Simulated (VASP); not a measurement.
# How the atoms sit in CaCu₂O₃

CaCu₂O₃ (space group Pmmn, No. 59), with a = 4.054 Å, b = 10.231 Å and c = 3.458 Å. Cell and atoms were relaxed with r²SCAN with rVV10 dispersion in VASP.

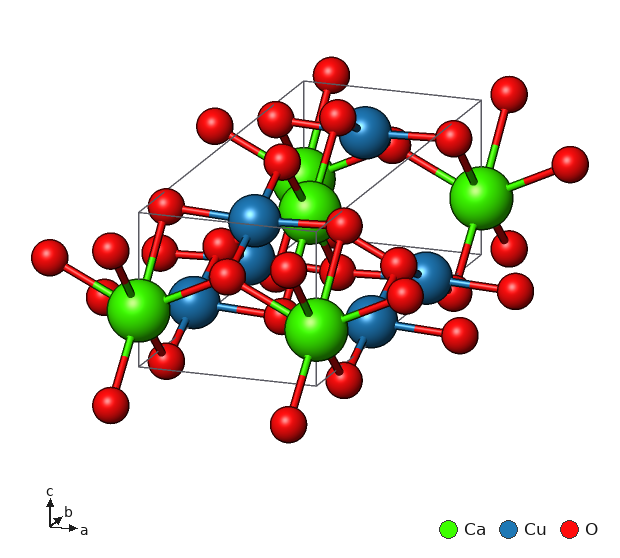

The frame is the conventional cell. Atoms beyond the cell are drawn where they complete the neighbours of those inside.

Around each Ca lie six O, four at 2.25–2.37 Å and two at 2.51 Å. Around each Cu lie four O, in a flat square, two at 1.86–1.89 Å and two at 2.03 Å. Taken together, the bonds run through the whole crystal in three dimensions.

The conventional cell holds 2 formula units in 143.4 Å³, which makes a density of 4.98 g/cm³.

Measured cost: 25 min on 8 MPI ranks of Intel Xeon 6975P-C (Granite Rapids), shared host (VASP, cell relaxation, r2SCAN+rVV10, CaCu2O3, 12 atoms, k-mesh 5×2×5, cutoff 520 eV).
